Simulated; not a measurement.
C3H6AlF: single-point calculation

The run: single-point calculation of C3H6AlF. Method and program: RKS r2SCAN/aug-pcseg-2.

Some settings of this run were made unusual or wrong on purpose. The geometry comes from this level: PBE0-D4/def2-TZVP.

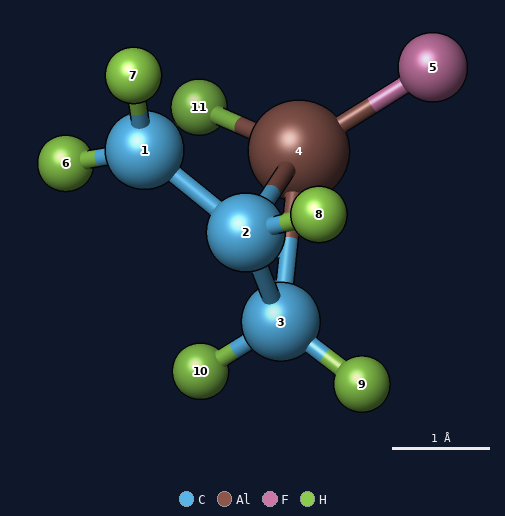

*The structure (ball-and-stick view, seen at a tilt; atoms are numbered from 1 in the order of the input). Sticks mark near contacts.*

The input
```yaml
crystal:
  periodic: [false, false, false]
  atoms:
    - {symbol: C, position_ang: [-1.285601, 0.574313, -0.216888]}
    - {symbol: C, position_ang: [-0.674033, -0.462705, 0.412569]}
    - {symbol: C, position_ang: [0.447269, -1.224591, -0.133379]}
    - {symbol: Al, position_ang: [1.200707, 0.616715, 0.003453]}
    - {symbol: F, position_ang: [1.776745, 1.138879, 1.467038]}
    - {symbol: H, position_ang: [-1.183772, 0.731168, -1.286951]}
    - {symbol: H, position_ang: [-1.992742, 1.203054, 0.307631]}
    - {symbol: H, position_ang: [-0.859456, -0.571770, 1.480147]}
    - {symbol: H, position_ang: [0.795100, -2.050833, 0.474916]}
    - {symbol: H, position_ang: [0.373069, -1.470278, -1.192483]}
    - {symbol: H, position_ang: [1.468116, 1.458949, -1.295251]}
basis:
  gaussian: {orbitals: aug-pcseg-2, final_grid: {core_spheres: 1, valence_spheres: 1, degree: 3}}
hamiltonian: {xc: {name: r2SCAN}}
```

Run on 4 threads of AMD EPYC, 15 GiB of memory available, shared host.

Run as:
```bash
dft run in.yaml --threads 4 --pin off --events-out ev --progress --plain --max-ram 10444MiB
```

Log
```
Functional definition: r2SCAN
  name "r2SCAN"
  cite "Furness, Kaplan, Ning, Perdew & Sun, J. Phys. Chem. Lett. 11, 8208 (2020) doi:10.1021/acs.jpclett.0c02405"
  cite "Furness, Kaplan, Ning, Perdew & Sun, J. Phys. Chem. Lett. 11, 9248 (2020) doi:10.1021/acs.jpclett.0c03077"
  parent r2scan
  parameter k0 = 0.174
  parameter k1 = 0.065
  parameter a1 = 4.9479
  exchange = r2scan_x(k0 = k0, k1 = k1, a1 = a1)
  correlation = r2scan_c
1485 factors; their error is unknown
mean field evaluation 1: about -12508.6289 eV, gradient 8.1e1 eV
mean field evaluation 2: about -12486.0376 eV, gradient 1.2e2 eV
mean field evaluation 4: about -12522.8928 eV, gradient 1.0e1 eV
mean field evaluation 8: about -12472.9508 eV, gradient 3.3e2 eV
mean field evaluation 16: about -12783.5464 eV, gradient 1.1e2 eV
a density is far from that of the atoms, so the factors are made again for it
3716 factors; integrals over basis functions are off by at most 1.3e-4 eV
mean field evaluation 32: about -12518.5873 eV, gradient 2.8e1 eV
mean field -12878.94718659 eV, -473.2925794431 hartree, gradient 2.3e-5 eV, S^2 0.000000; 0 other end points of the search recorded, 0 dependent functions left out
reference -12878.94720767 eV, -473.2925802179 hartree; 23, 23 occupied and 349, 349 virtual orbitals, 3716 factors
Total energy: -12878.94720767 eV, -473.2925802179 hartree
```

Outcome

```tsv
quantity	value
outcome	converged
total energy	−12878.9472 eV
SCF solution under orbital rotations	stable
wall time	16 s (CPU time 59 s)
peak memory	3 GiB
```

What went wrong

This input holds a deliberate fault: grid. The run converged all the same; its numbers are those of the faulty input and shouldn't be used.
